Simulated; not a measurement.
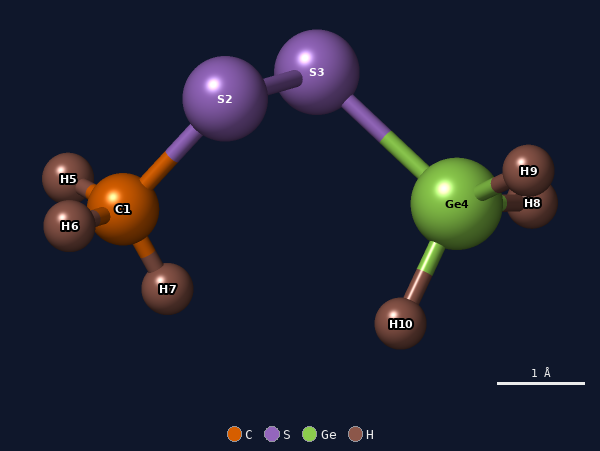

Figure 1. The input geometry (ball-and-stick view, seen at a tilt; atoms are numbered from 1 in the order of the input). Sticks mark near contacts. Bond lengths as drawn: C–H 1.09 Å, C–S 1.80 Å, Ge–H 1.53 to 1.54 Å, Ge–S 2.23 Å and S–S 2.05 Å.

**CH6GeS2: molecular dynamics (part 1 of 2)**

System: CH6GeS2, SMILES CS[S][GeH3].
Method: RKS r2SCAN-d3bj/6-31G*.

The geometry comes from this level: PBE0-D4/def2-TZVP. Figures and captions count atoms from 1; the log counts them from 0 in places.

## Input file
```yaml
crystal:
  periodic: [false, false, false]
  atoms:
    - {symbol: C, position_ang: [-0.353156, 1.530653, -1.176463]}
    - {symbol: S, position_ang: [0.482276, 1.519977, 0.418773]}
    - {symbol: S, position_ang: [1.649938, -0.161993, 0.288442]}
    - {symbol: Ge, position_ang: [0.205122, -1.654352, 1.107373]}
    - {symbol: H, position_ang: [0.368930, 1.589502, -1.989955]}
    - {symbol: H, position_ang: [-0.979864, 2.425737, -1.182349]}
    - {symbol: H, position_ang: [-0.985275, 0.650555, -1.294273]}
    - {symbol: H, position_ang: [0.882683, -3.030931, 1.003618]}
    - {symbol: H, position_ang: [-0.110352, -1.301510, 2.566575]}
    - {symbol: H, position_ang: [-1.077202, -1.618739, 0.261261]}
basis:
  gaussian: {orbitals: "6-31G*"}
hamiltonian: {xc: {name: r2SCAN}, dispersion: d3bj}
md: {timestep: 1 fs, n_steps: 30, ensemble: nve, temperature: 300, initial_velocities: maxwell_boltzmann, seed: 110}
```

Command:
```bash
dft run in.yaml --threads 4 --pin off --events-out ev --progress --plain --max-ram 10444MiB
```

## Log
```
Warning: the engine holds no damping parameters fitted to this dispersion correction and functional, so the run takes those fitted to r2scan beside the three-body term, which d3bj leaves out (hamiltonian.dispersion, under Limitations)
Functional definition: r2SCAN
  name "r2SCAN"
  cite "Furness, Kaplan, Ning, Perdew & Sun, J. Phys. Chem. Lett. 11, 8208 (2020) doi:10.1021/acs.jpclett.0c02405"
  cite "Furness, Kaplan, Ning, Perdew & Sun, J. Phys. Chem. Lett. 11, 9248 (2020) doi:10.1021/acs.jpclett.0c03077"
  parent r2scan
  parameter k0 = 0.174
  parameter k1 = 0.065
  parameter a1 = 4.9479
  exchange = r2scan_x(k0 = k0, k1 = k1, a1 = a1)
  correlation = r2scan_c
1222 factors; their error is unknown
mean field evaluation 1: about -79309.8018 eV, gradient 3.8e1 eV
mean field evaluation 2: about -79307.3705 eV, gradient 4.8e1 eV
mean field evaluation 4: about -79313.0011 eV, gradient 1.5e0 eV
mean field evaluation 8: about -79313.0072 eV, gradient 5.2e-2 eV
mean field evaluation 16: about -79312.9517 eV, gradient 1.3e-4 eV
mean field -79312.95169544 eV, -2914.6972145577 hartree, gradient 2.8e-5 eV, S^2 0.000000; 0 other end points of the search recorded, 0 dependent functions left out
the calculation of the forces begins
reference -79312.95170662 eV, -2914.6972149688 hartree; 38, 38 occupied and 62, 62 virtual orbitals, 1222 factors
md step     0: t =     0.00 fs  T =   300.0 K  F+E_penalty+E_count = -79313.02724681 eV  E_kin = 0.310224 eV  conserved = -79312.71702282 eV  (28 SCF iters)
these checks for a lower state are left out or cut short: starts, cluster_reference, orbital_swaps, neighbouring_geometries, increment
1222 factors; their error is unknown
mean field -79312.89862988 eV, -2914.6952644346 hartree, gradient 8.8e-6 eV, S^2 0.000000; 0 other end points of the search recorded, 0 dependent functions left out
the calculation of the forces begins
reference -79312.89864105 eV, -2914.6952648448 hartree; 38, 38 occupied and 62, 62 virtual orbitals, 1222 factors
md step     1: t =     1.00 fs  T =   252.0 K  F+E_penalty+E_count = -79312.97425244 eV  E_kin = 0.260541 eV  conserved = -79312.71371111 eV  (32 SCF iters)
[... from here on the SCF iterations and repeated set-up lines of each step are left out, up to the last step ...]
md step     2: t =     2.00 fs  T =   181.0 K  F+E_penalty+E_count = -79312.89331069 eV  E_kin = 0.187142 eV  conserved = -79312.70616874 eV  (32 SCF iters)
md step     3: t =     3.00 fs  T =   174.7 K  F+E_penalty+E_count = -79312.88876812 eV  E_kin = 0.180703 eV  conserved = -79312.70806469 eV  (32 SCF iters)
md step     4: t =     4.00 fs  T =   214.4 K  F+E_penalty+E_count = -79312.93649090 eV  E_kin = 0.221665 eV  conserved = -79312.71482629 eV  (30 SCF iters)
md step     5: t =     5.00 fs  T =   216.8 K  F+E_penalty+E_count = -79312.93917973 eV  E_kin = 0.224231 eV  conserved = -79312.71494886 eV  (30 SCF iters)
md step     6: t =     6.00 fs  T =   168.5 K  F+E_penalty+E_count = -79312.88511184 eV  E_kin = 0.174212 eV  conserved = -79312.71090031 eV  (31 SCF iters)
md step     7: t =     7.00 fs  T =   118.4 K  F+E_penalty+E_count = -79312.83025174 eV  E_kin = 0.122477 eV  conserved = -79312.70777507 eV  (32 SCF iters)
md step     8: t =     8.00 fs  T =   111.2 K  F+E_penalty+E_count = -79312.82246499 eV  E_kin = 0.114968 eV  conserved = -79312.70749693 eV  (31 SCF iters)
md step     9: t =     9.00 fs  T =   150.8 K  F+E_penalty+E_count = -79312.86615910 eV  E_kin = 0.155982 eV  conserved = -79312.71017665 eV  (31 SCF iters)
md step    10: t =    10.00 fs  T =   198.6 K  F+E_penalty+E_count = -79312.91976017 eV  E_kin = 0.205366 eV  conserved = -79312.71439459 eV  (33 SCF iters)
md step    11: t =    11.00 fs  T =   199.9 K  F+E_penalty+E_count = -79312.92246177 eV  E_kin = 0.206712 eV  conserved = -79312.71574985 eV  (32 SCF iters)
md step    12: t =    12.00 fs  T =   147.5 K  F+E_penalty+E_count = -79312.86271006 eV  E_kin = 0.152556 eV  conserved = -79312.71015455 eV  (32 SCF iters)
md step    13: t =    13.00 fs  T =   114.3 K  F+E_penalty+E_count = -79312.82386759 eV  E_kin = 0.118218 eV  conserved = -79312.70564984 eV  (34 SCF iters)
md step    14: t =    14.00 fs  T =   150.6 K  F+E_penalty+E_count = -79312.86664875 eV  E_kin = 0.155780 eV  conserved = -79312.71086897 eV  (34 SCF iters)
md step    15: t =    15.00 fs  T =   198.5 K  F+E_penalty+E_count = -79312.92082977 eV  E_kin = 0.205294 eV  conserved = -79312.71553551 eV  (31 SCF iters)
md step    16: t =    16.00 fs  T =   193.6 K  F+E_penalty+E_count = -79312.91405197 eV  E_kin = 0.200239 eV  conserved = -79312.71381340 eV  (31 SCF iters)
md step    17: t =    17.00 fs  T =   148.9 K  F+E_penalty+E_count = -79312.86391207 eV  E_kin = 0.154002 eV  conserved = -79312.70990967 eV  (30 SCF iters)
md step    18: t =    18.00 fs  T =   115.9 K  F+E_penalty+E_count = -79312.82732618 eV  E_kin = 0.119810 eV  conserved = -79312.70751605 eV  (33 SCF iters)
md step    19: t =    19.00 fs  T =   129.0 K  F+E_penalty+E_count = -79312.84138527 eV  E_kin = 0.133424 eV  conserved = -79312.70796117 eV  (32 SCF iters)
md step    20: t =    20.00 fs  T =   181.4 K  F+E_penalty+E_count = -79312.89884919 eV  E_kin = 0.187570 eV  conserved = -79312.71127965 eV  (32 SCF iters)
md step    21: t =    21.00 fs  T =   226.0 K  F+E_penalty+E_count = -79312.94912234 eV  E_kin = 0.233697 eV  conserved = -79312.71542583 eV  (32 SCF iters)
md step    22: t =    22.00 fs  T =   212.9 K  F+E_penalty+E_count = -79312.93523003 eV  E_kin = 0.220159 eV  conserved = -79312.71507058 eV  (32 SCF iters)
md step    23: t =    23.00 fs  T =   157.2 K  F+E_penalty+E_count = -79312.87106650 eV  E_kin = 0.162513 eV  conserved = -79312.70855305 eV  (31 SCF iters)
md step    24: t =    24.00 fs  T =   137.2 K  F+E_penalty+E_count = -79312.84902027 eV  E_kin = 0.141875 eV  conserved = -79312.70714536 eV  (31 SCF iters)
md step    25: t =    25.00 fs  T =   169.3 K  F+E_penalty+E_count = -79312.88831684 eV  E_kin = 0.175056 eV  conserved = -79312.71326112 eV  (32 SCF iters)
md step    26: t =    26.00 fs  T =   183.1 K  F+E_penalty+E_count = -79312.90453348 eV  E_kin = 0.189302 eV  conserved = -79312.71523117 eV  (31 SCF iters)
md step    27: t =    27.00 fs  T =   145.0 K  F+E_penalty+E_count = -79312.86186169 eV  E_kin = 0.149968 eV  conserved = -79312.71189418 eV  (32 SCF iters)
md step    28: t =    28.00 fs  T =    92.6 K  F+E_penalty+E_count = -79312.80414292 eV  E_kin = 0.095803 eV  conserved = -79312.70833975 eV  (33 SCF iters)
md step    29: t =    29.00 fs  T =    74.9 K  F+E_penalty+E_count = -79312.78473321 eV  E_kin = 0.077449 eV  conserved = -79312.70728412 eV  (32 SCF iters)
these checks for a lower state are left out or cut short: starts, cluster_reference, orbital_swaps, neighbouring_geometries, increment
1222 factors; their error is unknown
mean field -79312.74421742 eV, -2914.6895898811 hartree, gradient 2.4e-5 eV, S^2 0.000000; 0 other end points of the search recorded, 0 dependent functions left out
the calculation of the forces begins
reference -79312.74422867 eV, -2914.6895902947 hartree; 38, 38 occupied and 62, 62 virtual orbitals, 1222 factors
1222 factors; their error is unknown
mean field evaluation 256: about -79312.8016 eV, gradient 1.9e-1 eV
mean field -79312.74421742 eV, -2914.6895898811 hartree, gradient 2.5e-5 eV, S^2 0.000000; 1 other end points of the search recorded, 0 dependent functions left out
the calculation of the forces begins
reference -79312.74422867 eV, -2914.6895902947 hartree; 38, 38 occupied and 62, 62 virtual orbitals, 1222 factors
md step    30: t =    30.00 fs  T =   107.4 K  F+E_penalty+E_count = -79312.82019400 eV  E_kin = 0.111014 eV  conserved = -79312.70917954 eV  (30 SCF iters)
```

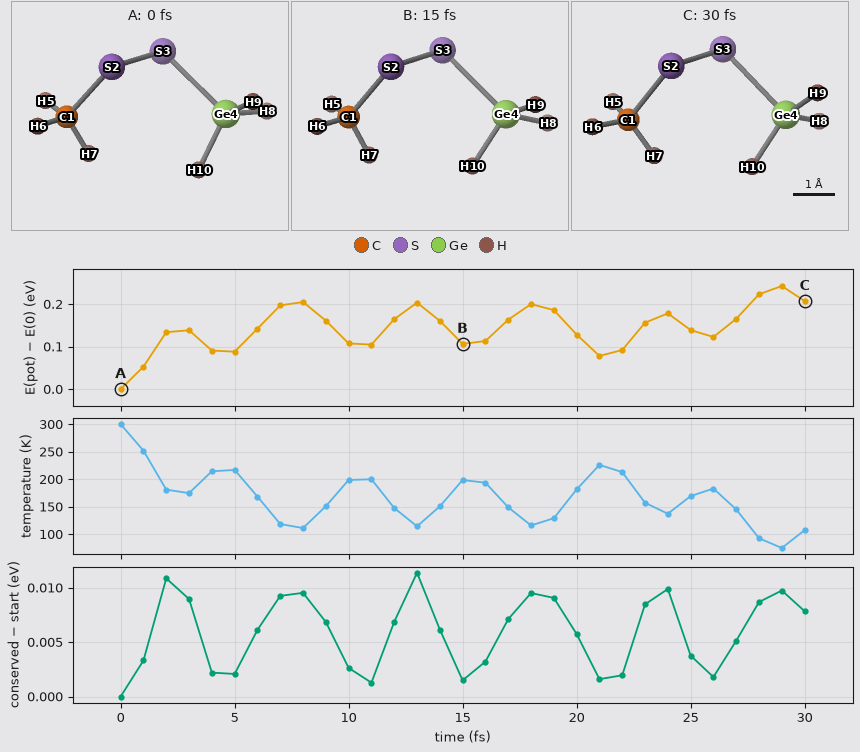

Figure 2. Frames of the molecular dynamics (ball-and-stick, seen on its broad side) above the curves, on which the letters mark them. The trajectory kept here has 31 frames over 30 fs. The temperature starts at 300 K, ranges from 75 to 300 K and averages 155 K over the second half. The potential energy ends 0.207 eV above its first value. The conserved quantity stays within 0.011 eV. After an unweighted best fit of the last frame on the first, the root-mean-square displacement is 0.18 Å.

```
Total energy: -79312.82020526 eV, -2914.6923823828 hartree
Atom 0 at    -0.395803     1.442232    -1.212411 Å, force     1.338074     0.758183    -0.176394 eV/Å
Atom 1 at     0.471834     1.571074     0.453693 Å, force     0.083246    -0.505043    -0.812841 eV/Å
Atom 2 at     1.710057    -0.161684     0.283037 Å, force    -0.612940     0.216043     0.244680 eV/Å
Atom 3 at     0.188788    -1.659802     1.103908 Å, force     0.492271     0.624380    -0.653428 eV/Å
Atom 4 at     0.437858     1.334157    -2.002461 Å, force    -1.489813    -0.046981     1.066434 eV/Å
Atom 5 at    -0.930773     2.418679    -1.384598 Å, force     0.308622    -0.942156     0.215135 eV/Å
Atom 6 at    -1.078779     0.583393    -1.140740 Å, force     0.125064     0.273862    -0.464231 eV/Å
Atom 7 at     0.708191    -3.043964     0.727750 Å, force     0.091605    -0.246037     0.078181 eV/Å
Atom 8 at     0.165889    -1.391188     2.600900 Å, force    -0.284491    -0.093753     0.203650 eV/Å
Atom 9 at    -1.098397    -1.375179     0.303295 Å, force    -0.051638    -0.038497     0.298814 eV/Å
Dipole moment:    -0.419066    -0.246039    -0.145345 e Å
```

## Trajectory as extended XYZ (Å, eV, eV/Å), 31 frames, from step=0 to step=30
```
10
Properties=species:S:1:pos:R:3:forces:R:3 step=0 time_fs=0.0 energy=-79313.02725 temperature=300.0
C    -0.3532    1.5307   -1.1765   -0.1085   0.0160  -0.1790
S     0.4823    1.5200    0.4188   -0.1098   0.5296   0.4254
S     1.6499   -0.1620    0.2884    0.4203  -0.3934  -0.0698
Ge    0.2051   -1.6544    1.1074   -0.0547  -0.1366   0.0527
H     0.3689    1.5895   -1.9900    0.0721   0.0064  -0.1436
H    -0.9799    2.4257   -1.1823   -0.0820   0.0982  -0.0285
H    -0.9853    0.6506   -1.2943   -0.1070  -0.1148  -0.0607
H     0.8827   -3.0309    1.0036    0.0174  -0.0294  -0.0069
H    -0.1104   -1.3015    2.5666   -0.0107   0.0175   0.0342
H    -1.0772   -1.6187    0.2613   -0.0372   0.0065  -0.0238
10
Properties=species:S:1:pos:R:3:forces:R:3 step=1 time_fs=1.0 energy=-79312.97425 temperature=252.0
C    -0.3509    1.5267   -1.1761   -0.8916  -0.4692   1.0264
S     0.4805    1.5222    0.4179   -0.0141   0.4735   0.5502
S     1.6518   -0.1613    0.2873    0.3918  -0.3837  -0.0333
Ge    0.2052   -1.6547    1.1070    0.0494  -0.2330   0.2427
H     0.3530    1.5902   -1.9486    1.1426  -0.0167  -1.3997
H    -0.9565    2.4169   -1.1843   -0.4794   0.5270  -0.0160
H    -0.9877    0.6456   -1.2746   -0.0693  -0.0347  -0.1572
H     0.8627   -3.0522    1.0064   -0.0321   0.1341  -0.0171
H    -0.1297   -1.3103    2.5707    0.0646   0.0105  -0.0457
H    -1.0762   -1.5959    0.2780   -0.1619  -0.0078  -0.1503
10
Properties=species:S:1:pos:R:3:forces:R:3 step=2 time_fs=2.0 energy=-79312.89331 temperature=181.0
C    -0.3493    1.5223   -1.1750   -1.4796  -0.7785   1.8417
S     0.4787    1.5245    0.4172    0.0760   0.4132   0.6656
S     1.6537   -0.1607    0.2862    0.3594  -0.3686   0.0032
Ge    0.2052   -1.6551    1.1068    0.1130  -0.3182   0.4033
H     0.3480    1.5907   -1.9206    1.8747  -0.0526  -2.2511
H    -0.9378    2.4132   -1.1863   -0.7375   0.7838  -0.0111
H    -0.9907    0.6404   -1.2564   -0.0185   0.0547  -0.2524
H     0.8423   -3.0722    1.0091   -0.0698   0.2799  -0.0294
H    -0.1484   -1.3190    2.5743    0.1378   0.0058  -0.1169
H    -1.0768   -1.5731    0.2933   -0.2554  -0.0196  -0.2529
10
Properties=species:S:1:pos:R:3:forces:R:3 step=3 time_fs=3.0 energy=-79312.88877 temperature=174.7
C    -0.3490    1.5173   -1.1724   -1.2980  -0.6715   1.6261
S     0.4770    1.5270    0.4167    0.1581   0.3485   0.7720
S     1.6558   -0.1602    0.2851    0.3231  -0.3489   0.0401
Ge    0.2053   -1.6555    1.1065    0.1112  -0.3738   0.5089
H     0.3609    1.5908   -1.9142    1.6321  -0.1525  -2.0627
H    -0.9261    2.4169   -1.1885   -0.7600   0.7258  -0.0168
H    -0.9940    0.6357   -1.2407    0.0127   0.1091  -0.3382
H     0.8213   -3.0896    1.0114   -0.0887   0.3893  -0.0447
H    -0.1658   -1.3277    2.5769    0.2039   0.0059  -0.1684
H    -1.0798   -1.5505    0.3062   -0.2944  -0.0317  -0.3164
10
Properties=species:S:1:pos:R:3:forces:R:3 step=4 time_fs=4.0 energy=-79312.93649 temperature=214.4
C    -0.3496    1.5118   -1.1685   -0.4845  -0.1600   0.5949
S     0.4753    1.5296    0.4164    0.2306   0.2796   0.8604
S     1.6579   -0.1598    0.2840    0.2835  -0.3264   0.0777
Ge    0.2054   -1.6560    1.1063    0.0333  -0.3860   0.5456
H     0.3895    1.5893   -1.9275    0.5822  -0.2980  -1.0543
H    -0.9217    2.4276   -1.1909   -0.5628   0.3637  -0.0293
H    -0.9971    0.6320   -1.2282    0.0117   0.1122  -0.4054
H     0.7995   -3.1032    1.0134   -0.0857   0.4499  -0.0632
H    -0.1813   -1.3363    2.5778    0.2588   0.0124  -0.1927
H    -1.0857   -1.5282    0.3160   -0.2670  -0.0476  -0.3336
10
Properties=species:S:1:pos:R:3:forces:R:3 step=5 time_fs=5.0 energy=-79312.93918 temperature=216.8
C    -0.3507    1.5061   -1.1641    0.3411   0.5047  -0.5166
S     0.4737    1.5322    0.4164    0.2924   0.2077   0.9186
S     1.6602   -0.1595    0.2829    0.2413  -0.3024   0.1157
Ge    0.2055   -1.6565    1.1062   -0.1143  -0.3467   0.5124
H     0.4236    1.5851   -1.9509   -0.5537  -0.4137   0.0367
H    -0.9227    2.4418   -1.1935   -0.2588  -0.1420  -0.0414
H    -1.0001    0.6294   -1.2196   -0.0100   0.0802  -0.4468
H     0.7768   -3.1125    1.0147   -0.0605   0.4558  -0.0846
H    -0.1943   -1.3448    2.5769    0.2995   0.0259  -0.1865
H    -1.0941   -1.5063    0.3227   -0.1771  -0.0696  -0.3075
10
Properties=species:S:1:pos:R:3:forces:R:3 step=6 time_fs=6.0 energy=-79312.88511 temperature=168.5
C    -0.3515    1.5009   -1.1601    0.8472   1.0587  -1.3038
S     0.4721    1.5350    0.4167    0.3444   0.1338   0.9437
S     1.6625   -0.1593    0.2818    0.1973  -0.2776   0.1529
Ge    0.2056   -1.6571    1.1062   -0.3097  -0.2542   0.4204
H     0.4525    1.5768   -1.9739   -1.3424  -0.4592   0.7999
H    -0.9262    2.4546   -1.1965    0.0273  -0.5993  -0.0489
H    -1.0032    0.6276   -1.2152   -0.0306   0.0439  -0.4568
H     0.7535   -3.1174    1.0152   -0.0152   0.4061  -0.1083
H    -0.2044   -1.3530    2.5742    0.3247   0.0457  -0.1499
H    -1.1042   -1.4852    0.3264   -0.0430  -0.0978  -0.2493
10
Properties=species:S:1:pos:R:3:forces:R:3 step=7 time_fs=7.0 energy=-79312.83025 temperature=118.4
C    -0.3516    1.4965   -1.1571    1.0269   1.3514  -1.7290
S     0.4707    1.5377    0.4173    0.3885   0.0579   0.9413
S     1.6649   -0.1592    0.2808    0.1525  -0.2524   0.1882
Ge    0.2056   -1.6577    1.1062   -0.5236  -0.1138   0.2879
H     0.4684    1.5642   -1.9893   -1.7201  -0.4378   1.1896
H    -0.9294    2.4617   -1.2000    0.2180  -0.8812  -0.0526
H    -1.0066    0.6262   -1.2152   -0.0317   0.0301  -0.4308
H     0.7301   -3.1184    1.0147    0.0460   0.3056  -0.1334
H    -0.2114   -1.3608    2.5701    0.3347   0.0703  -0.0865
H    -1.1147   -1.4649    0.3277    0.1090  -0.1301  -0.1746
10
Properties=species:S:1:pos:R:3:forces:R:3 step=8 time_fs=8.0 energy=-79312.82247 temperature=111.2
C    -0.3509    1.4932   -1.1556    0.9483   1.3352  -1.8447
S     0.4694    1.5405    0.4181    0.4265  -0.0199   0.9175
S     1.6673   -0.1592    0.2798    0.1078  -0.2267   0.2206
Ge    0.2056   -1.6583    1.1063   -0.7258   0.0621   0.1356
H     0.4680    1.5474   -1.9933   -1.7325  -0.3655   1.2548
H    -0.9305    2.4604   -1.2040    0.2823  -0.9344  -0.0566
H    -1.0103    0.6250   -1.2194   -0.0077   0.0488  -0.3671
H     0.7072   -3.1166    1.0129    0.1171   0.1655  -0.1586
H    -0.2152   -1.3679    2.5651    0.3311   0.0975  -0.0035
H    -1.1242   -1.4459    0.3274    0.2528  -0.1627  -0.0981
10
Properties=species:S:1:pos:R:3:forces:R:3 step=9 time_fs=9.0 energy=-79312.86616 temperature=150.8
C    -0.3494    1.4909   -1.1555    0.6369   1.0281  -1.6498
S     0.4682    1.5433    0.4192    0.4589  -0.0993   0.8740
S     1.6698   -0.1592    0.2790    0.0644  -0.2002   0.2496
Ge    0.2055   -1.6589    1.1064   -0.8913   0.2535  -0.0157
H     0.4509    1.5270   -1.9853   -1.3907  -0.2576   1.0002
H    -0.9290    2.4501   -1.2085    0.2152  -0.7514  -0.0654
H    -1.0141    0.6244   -1.2270    0.0318   0.0893  -0.2680
H     0.6853   -3.1131    1.0096    0.1901   0.0051  -0.1821
H    -0.2159   -1.3741    2.5601    0.3174   0.1240   0.0887
H    -1.1312   -1.4285    0.3261    0.3673  -0.1917  -0.0316
```

Cost: the run behind this (10 atoms in its input) needed 76 s of wall time on 4 threads of Arm Neoverse V1. The host was shared, and the program was a development build.
